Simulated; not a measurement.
# Quasi-harmonic free energies of NaI

NaI (space group Fm3̄m, No. 225). Phonons at six volumes (LDA) give the vibrational free energy that is added to the static energy. Triangles mark the minima; the curves are shifted so that they don't overlap.

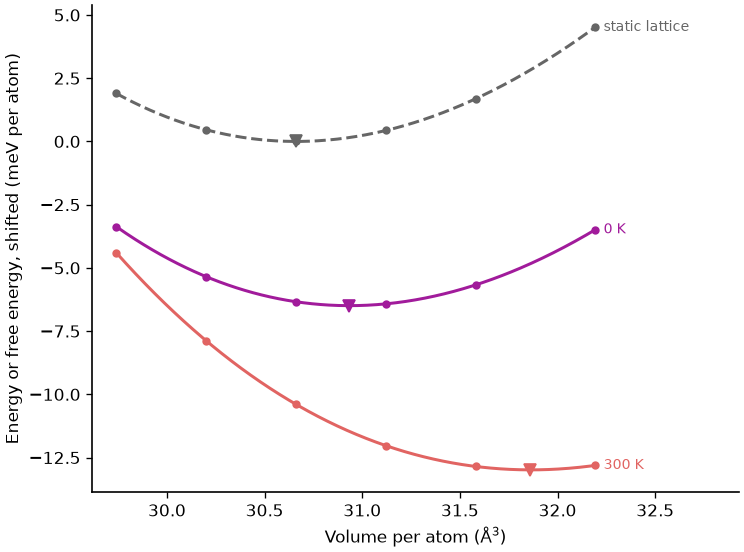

Zero-point vibrations alone move the best volume from 30.66 to 30.93 Å³ per atom, by 0.88 %. At 300 K the minimum lies at 31.86 Å³, 3.0 % above that at 0 K. Where phonons soften on expansion, a larger volume gains entropy, and with temperature that outweighs the elastic cost.

Unless a measurement is named, the values are calculated.

The run (DFPT phonons, LDA, NaI, 2 atoms, k-mesh 8×8×8, cutoff 420 eV, q-mesh 4×4×4) took 96 s on 4 threads of Arm Neoverse V2, shared host.
